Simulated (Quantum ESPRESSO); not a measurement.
# How the atoms sit in NaHO

NaHO (space group Cmcm, No. 63); a = 3.384 Å, b = 10.496 Å and c = 3.406 Å. The picture shows the structure after relaxing cell and atoms with PBE with D2 dispersion in Quantum ESPRESSO.

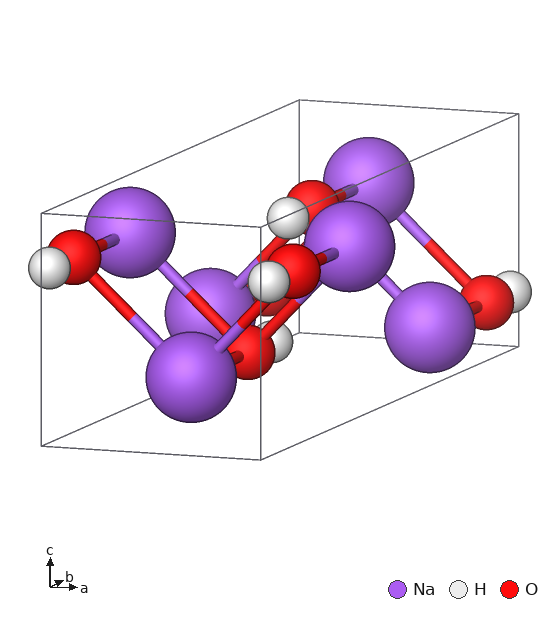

An atom on a face belongs half to this cell, one on an edge a quarter and one at a corner an eighth, since the neighbouring cells share it. That gives:

| element | place | drawn | share of each | atoms |
| --- | --- | --- | --- | --- |
| Na | on a face | 4 | 1/2 | 2 |
| Na | inside | 2 | 1 | 2 |
| H | on a face | 4 | 1/2 | 2 |
| H | inside | 2 | 1 | 2 |
| O | on a face | 4 | 1/2 | 2 |
| O | inside | 2 | 1 | 2 |

So the cell holds 4 Na, 4 H and 4 O, which is four formula units of NaHO.

Its volume is 120.98 Å³ and the atoms in it weigh 159.99 u, so the density is 159.99 × 1.6605 / 120.98 = 2.20 g/cm³.

Measured cost: 5.6 min on 4 MPI ranks of Arm Neoverse V1, shared host (Quantum ESPRESSO's pw.x, cell relaxation, PBE+D2, NaHO, 6 atoms, k-mesh 6×6×6, cutoff 612.3 eV).

[This study's Quantum ESPRESSO runs used version 7.5.]
